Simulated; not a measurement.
# Ba: a listed cell, distorted in several ways

Aim: see how energy, forces, stress and gap of Ba answer to moves of single atoms, random distortions, further strains and shifts, swapped elements, distortions that keep the symmetry. Nothing is relaxed unless a step says so.

Method: DFT PBEsol, scalar-relativistic, plane waves, PAW.

### 1 The starting structure

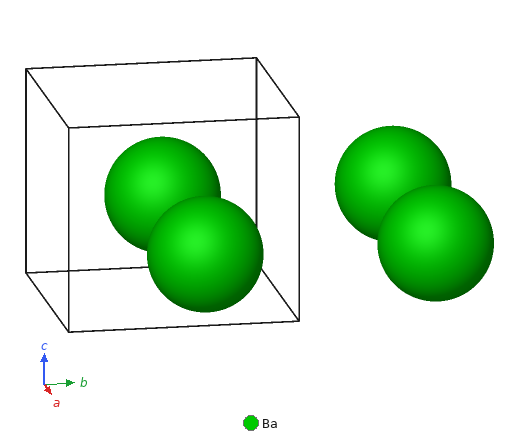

Start, viewed slightly off an axis; barium green. 2×2×1 cells are drawn.

Coordinates:

```cif
data_structure
_symmetry_space_group_name_H-M 'P4/mmm'
_symmetry_Int_Tables_number 123
_cell_length_a 3.9997
_cell_length_b 3.9997
_cell_length_c 3.6055
_cell_angle_alpha 90.000
_cell_angle_beta 90.000
_cell_angle_gamma 90.000
_cell_volume 57.68
loop_
_atom_site_label
_atom_site_type_symbol
_atom_site_symmetry_multiplicity
_atom_site_Wyckoff_symbol
_atom_site_fract_x
_atom_site_fract_y
_atom_site_fract_z
_atom_site_occupancy
Ba1 Ba 1 d 0.50000 0.50000 0.50000 1
```

The structure comes from the Materials Project (structure only).

### 2 A change within the space group

Against the listed cell: strain xx, yy, zz, yz, xz, xy = +1.2, +1.2, -7.8, +0.0, +0.0, +0.0 %.

input.yaml reads:

```yaml
crystal:
  lattice:
    - [4.0492856565, 0.0, 0.0]
    - [0.0, 4.0492856565, 0.0]
    - [0.0, 0.0, 3.325785229]
  atoms:
    - { symbol: Ba, position: [0.5, 0.5, 0.5] }
basis:
  ecutwfc: 420
kpoints:
  mp_grid: { grid: [10, 10, 12] }
hamiltonian:
  xc: pbesol
scf:
  occupations: { method: gaussian, width: 0.1 }
output:
  forces: true
  stress: true
  eigenvalues: true
  populations: true
```

Output, shortened:

```text
Warning: RAYON_NUM_THREADS=1 ignored (pool sized by the plan → 1); use --threads N
[...]
Pseudopotentials: kind: paw
Pseudopotential: Ba, paw, valence charge 10, recommended cutoff 420 eV (normal), Ba.paw
Functional definition: PBEsol
[...]
Crystal: 1 atoms, lattice volume = 54.532 Å³
Basis set: ecut = 420 eV, 1051 PW (Γ), exchange–correlation on 60×60×48 points (8 copies of the dense FFT grid, shifted against one another)
Bands: 9, of which v1, the nominal top of the filled ones, is band 5 counted from 1 (4 counted from 0)
Symmetry: 16 space group operations
Space group: P4/mmm (ITA 123), of the structure as read, at distance tolerance 3.8e-5 Å
k-points: 147 of 1200
[...]
SCF iter   1: F=—  HF=-5862.144543 eV  |F-HF|=—  |Δ(HF+E_count)|=         —  Δρ=2.63e-3  dr2=8.51e-3  ethr=1.77e-3  ⟨swp⟩=8.0  Hψ=12993  notcnv=0
[...]
SCF iter   6: F=-5862.142925 eV  HF=-5862.142925 eV  |F-HF|=7.69e-9  |Δ(HF+E_count)|=   1.06e-7  Δρ=3.45e-6  dr2=9.92e-9  ethr=9.91e-10  ⟨swp⟩=4.4  Hψ=8344  notcnv=0
[...]
SCF converged after 6 iterations
Free energy (F): -5862.142925 eV
[...]
E sigma→0 (E₀):  -5862.139449 eV
Entropy (-TS):   -0.006952 eV (-6.952 meV/atom)
Fermi energy:    6.656029 eV
[...]
--- Forces (eV/Å), atoms counted from 1 ---
  atom   1  Ba     0.00000000     0.00000000     0.00000000
[...]
--- Stress (GPa, compression-positive) ---
       -2.364345       0.000000       0.000000
        0.000000      -2.364345       0.000000
        0.000000       0.000000       5.813358
  P = ⅓ Tr σ = 0.3616 GPa (3.616 kbar)
--- Band table (eV; the first three rows and the last of 147) ---
  k-point 0: bands = ["-22.3590", "-7.1817", "-7.1817", "-6.2750", "4.2358", "6.5529", "6.6120", "11.2517", "12.2622"]
[...]
--- Löwdin populations: 1 site ---
  site symbol       q [e]
     0     Ba      8.9506
  spilling = 0.104944 (of n_electrons = 10.000000)
```

Wall time 5.7 s (1 thread of an Arm CPU, shared host); peak memory 0.34 GiB.

Per atom:

```
atom  Löwdin electrons
 Ba1              8.95
```

The Löwdin counts miss 1.05 of the 10 electrons, which the atomic orbitals do not span, so they are no charges.

### 3 Substitution of an element, cell strained: Ba → Ca, first probe

Against the listed cell: Ca takes all sites of Ba, and lengths are scaled by 0.891 as a first guess of the size; strain xx, yy, zz, yz, xz, xy = -1.0, -1.0, -1.0, +0.0, +0.0, +0.0 %.

input.yaml reads:

```yaml
crystal:
  lattice:
    - [3.5280899256, 0.0, 0.0]
    - [0.0, 3.5280899256, 0.0]
    - [0.0, 0.0, 3.1804447445]
  atoms:
    - { symbol: Ca, position: [0.5, 0.5, 0.5] }
basis:
  ecutwfc: 420
kpoints:
  mp_grid: { grid: [6, 6, 6] }
hamiltonian:
  xc: pbesol
scf:
  occupations: { method: gaussian, width: 0.1 }
output:
  forces: true
  stress: true
  eigenvalues: true
```

Output, shortened:

```text
[...]
SCF converged after 6 iterations
Free energy (F): -1793.275397 eV
[...]
E sigma→0 (E₀):  -1793.273200 eV
Entropy (-TS):   -0.004393 eV (-4.393 meV/atom)
Fermi energy:    5.095822 eV
[...]
--- Forces (eV/Å), atoms counted from 1 ---
  atom   1  Ca     0.00000000    -0.00000000    -0.00000000
[...]
--- Stress (GPa, compression-positive) ---
       -1.730055      -0.000000      -0.000000
       -0.000000      -1.730055      -0.000000
       -0.000000      -0.000000       6.172749
  P = ⅓ Tr σ = 0.9042 GPa (9.042 kbar)
--- Band table (eV; the first three rows and the last of 40) ---
  k-point 0: bands = ["-36.6810", "-17.6402", "-17.6402", "-17.5406", "1.2542", "5.9260", "5.9898", "9.3689", "9.7661"]
[...]
```

Wall time 0.79 s (1 thread of an Arm CPU, shared host); peak memory 0.25 GiB.

### 4 One element swapped, cell strained: Ba → Ca

input.yaml, as its differences from that of step 3:

```diff
@@ -10,3 +10,3 @@
 kpoints:
-  mp_grid: { grid: [6, 6, 6] }
+  mp_grid: { grid: [12, 12, 14] }
 hamiltonian:
```

Output, shortened:

```text
Warning: RAYON_NUM_THREADS=1 ignored (pool sized by the plan → 1); use --threads N
[...]
Pseudopotentials: kind: paw
Pseudopotential: Ca, paw, valence charge 10, recommended cutoff 420 eV (normal), Ca.paw
Functional definition: PBEsol
[...]
Crystal: 1 atoms, lattice volume = 39.588 Å³
Basis set: ecut = 420 eV, 751 PW (Γ), exchange–correlation on 48×48×48 points (8 copies of the dense FFT grid, shifted against one another)
Bands: 9, of which v1, the nominal top of the filled ones, is band 5 counted from 1 (4 counted from 0)
Symmetry: 16 space group operations
Space group: P4/mmm (ITA 123), of the structure as read, at distance tolerance 3.4e-5 Å
k-points: 224 of 2016
[...]
SCF iter   1: F=—  HF=-1793.275938 eV  |F-HF|=—  |Δ(HF+E_count)|=         —  Δρ=2.55e-3  dr2=3.05e-3  ethr=1.77e-3  ⟨swp⟩=6.1  Hψ=16662  notcnv=0
[...]
SCF iter   6: F=-1793.274931 eV  HF=-1793.274931 eV  |F-HF|=6.00e-10  |Δ(HF+E_count)|=   6.15e-9  Δρ=1.70e-6  dr2=2.02e-9  ethr=6.69e-10  ⟨swp⟩=2.9  Hψ=7013  notcnv=0
[...]
SCF converged after 6 iterations
Free energy (F): -1793.274931 eV
[...]
E sigma→0 (E₀):  -1793.272447 eV
Entropy (-TS):   -0.004969 eV (-4.969 meV/atom)
Fermi energy:    5.175123 eV
[...]
--- Forces (eV/Å), atoms counted from 1 ---
  atom   1  Ca     0.00000000    -0.00000000    -0.00000000
[...]
--- Stress (GPa, compression-positive) ---
       -1.788606      -0.000000      -0.000000
       -0.000000      -1.788606      -0.000000
       -0.000000      -0.000000       6.024555
  P = ⅓ Tr σ = 0.8158 GPa (8.158 kbar)
--- Band table (eV; the first three rows and the last of 224) ---
  k-point 0: bands = ["-36.6697", "-17.6326", "-17.6326", "-17.5240", "1.2560", "5.9382", "5.9924", "9.3735", "9.7767"]
[...]
```

It took 3.3 s on 1 thread of an Arm CPU, shared host; peak memory 0.33 GiB.

### 5 A change within a subgroup

Against the listed cell: strain xx, yy, zz, yz, xz, xy = -5.5, -3.6, -1.5, +0.0, -0.8, +0.0 %.

input.yaml reads:

```yaml
crystal:
  lattice:
    - [3.7809091415, 0.0, -0.0336370565]
    - [0.0, 3.854942663, 0.0]
    - [-0.030322583, 0.0, 3.5499055332]
  atoms:
    - { symbol: Ba, position: [0.5, 0.5, 0.5] }
basis:
  ecutwfc: 420
kpoints:
  mp_grid: { grid: [10, 10, 10] }
hamiltonian:
  xc: pbesol
scf:
  occupations: { method: gaussian, width: 0.1 }
output:
  forces: true
  stress: true
  eigenvalues: true
  populations: true
```

Output, shortened:

```text
Warning: RAYON_NUM_THREADS=1 ignored (pool sized by the plan → 1); use --threads N
[...]
Pseudopotentials: kind: paw
Pseudopotential: Ba, paw, valence charge 10, recommended cutoff 420 eV (normal), Ba.paw
Functional definition: PBEsol
[...]
Crystal: 1 atoms, lattice volume = 51.737 Å³
Basis set: ecut = 420 eV, 1007 PW (Γ), exchange–correlation on 54×54×48 points (8 copies of the dense FFT grid, shifted against one another)
Bands: 9, of which v1, the nominal top of the filled ones, is band 5 counted from 1 (4 counted from 0)
Symmetry: 4 space group operations
Space group: P2/m (ITA 10), of the structure as read, at distance tolerance 3.7e-5 Å
k-points: 312 of 1000
[...]
SCF iter   1: F=—  HF=-5862.288242 eV  |F-HF|=—  |Δ(HF+E_count)|=         —  Δρ=2.14e-3  dr2=3.93e-3  ethr=1.77e-3  ⟨swp⟩=7.3  Hψ=27003  notcnv=0
[...]
SCF iter   7: F=-5862.287840 eV  HF=-5862.287840 eV  |F-HF|=1.63e-9  |Δ(HF+E_count)|=   8.02e-8  Δρ=1.56e-6  dr2=2.47e-9  ethr=1.00e-9  ⟨swp⟩=5.8  Hψ=16440  notcnv=0
[...]
SCF converged after 7 iterations
Free energy (F): -5862.287840 eV
[...]
E sigma→0 (E₀):  -5862.285574 eV
Entropy (-TS):   -0.004531 eV (-4.531 meV/atom)
Fermi energy:    7.220712 eV
[...]
--- Forces (eV/Å), atoms counted from 1 ---
  atom   1  Ba     0.00000000     0.00000000    -0.00000000
[...]
--- Stress (GPa, compression-positive) ---
        0.105127      -0.000000      -0.071255
       -0.000000      -0.598353      -0.000000
       -0.071255      -0.000000       2.538299
  P = ⅓ Tr σ = 0.6817 GPa (6.817 kbar)
--- Band table (eV; the first three rows and the last of 312) ---
  k-point 0: bands = ["-21.7233", "-6.4427", "-6.3781", "-6.0980", "4.6605", "7.1096", "7.1260", "12.6585", "13.0948"]
[...]
--- Löwdin populations: 1 site ---
  site symbol       q [e]
     0     Ba      8.9812
  spilling = 0.101883 (of n_electrons = 10.000000)
```

Wall time 12 s (1 thread of an Arm CPU, shared host); peak memory 0.41 GiB.

Per atom:

```
atom  Löwdin electrons
 Ba1              8.98
```

The Löwdin counts miss 1.02 of the 10 electrons, which the atomic orbitals do not span, so they are no charges.

### 6 Random moves and strain, cell strained

What differs from the listed cell: strain xx, yy, zz, yz, xz, xy = +2.5, -1.0, +3.1, +3.0, +1.2, -2.0 %.

input.yaml reads:

```yaml
crystal:
  lattice:
    - [4.099481264, -0.079993, 0.0461959575]
    - [-0.079993, 3.9587335805, 0.1199895]
    - [0.0416439754, 0.10816617, 3.716661712]
  atoms:
    - { symbol: Ba, position: [0.5, 0.5, 0.5] }
basis:
  ecutwfc: 420
kpoints:
  mp_grid: { grid: [10, 10, 10] }
hamiltonian:
  xc: pbesol
scf:
  occupations: { method: gaussian, width: 0.1 }
output:
  forces: true
  stress: true
  eigenvalues: true
```

Output, shortened:

```text
Warning: RAYON_NUM_THREADS=1 ignored (pool sized by the plan → 1); use --threads N
[...]
Pseudopotentials: kind: paw
Pseudopotential: Ba, paw, valence charge 10, recommended cutoff 420 eV (normal), Ba.paw
Functional definition: PBEsol
[...]
Crystal: 1 atoms, lattice volume = 60.231 Å³
Basis set: ecut = 420 eV, 1175 PW (Γ), exchange–correlation on 60×54×50 points (8 copies of the dense FFT grid, shifted against one another)
Bands: 9, of which v1, the nominal top of the filled ones, is band 5 counted from 1 (4 counted from 0)
Symmetry: 2 space group operations
Space group: P-1 (ITA 2), of the structure as read, at distance tolerance 3.9e-5 Å
k-points: 504 of 1000
[...]
SCF iter   1: F=—  HF=-5862.285079 eV  |F-HF|=—  |Δ(HF+E_count)|=         —  Δρ=1.76e-3  dr2=3.50e-3  ethr=1.77e-3  ⟨swp⟩=7.4  Hψ=44153  notcnv=0
[...]
SCF iter   7: F=-5862.284397 eV  HF=-5862.284397 eV  |F-HF|=2.38e-8  |Δ(HF+E_count)|=   1.71e-7  Δρ=6.45e-6  dr2=3.69e-8  ethr=1.00e-9  ⟨swp⟩=6.1  Hψ=27607  notcnv=0
[...]
SCF converged after 7 iterations
Free energy (F): -5862.284397 eV
[...]
E sigma→0 (E₀):  -5862.281901 eV
Entropy (-TS):   -0.004992 eV (-4.992 meV/atom)
Fermi energy:    5.970568 eV
[...]
--- Forces (eV/Å), atoms counted from 1 ---
  atom   1  Ba     0.00000000     0.00000000     0.00000000
[...]
--- Stress (GPa, compression-positive) ---
       -1.852723      -0.217119       0.106542
       -0.217119      -0.938851       0.213867
        0.106542       0.213867       1.233407
  P = ⅓ Tr σ = -0.5194 GPa (-5.194 kbar)
--- Band table (eV; the first three rows and the last of 504) ---
  k-point 0: bands = ["-23.1130", "-8.0053", "-7.9228", "-7.7222", "3.3961", "5.9675", "6.0075", "10.6066", "11.1232"]
[...]
```

Wall time 18 s (1 thread of an Arm CPU, shared host); peak memory 0.53 GiB.

(Part 1 of 2 ends here.)
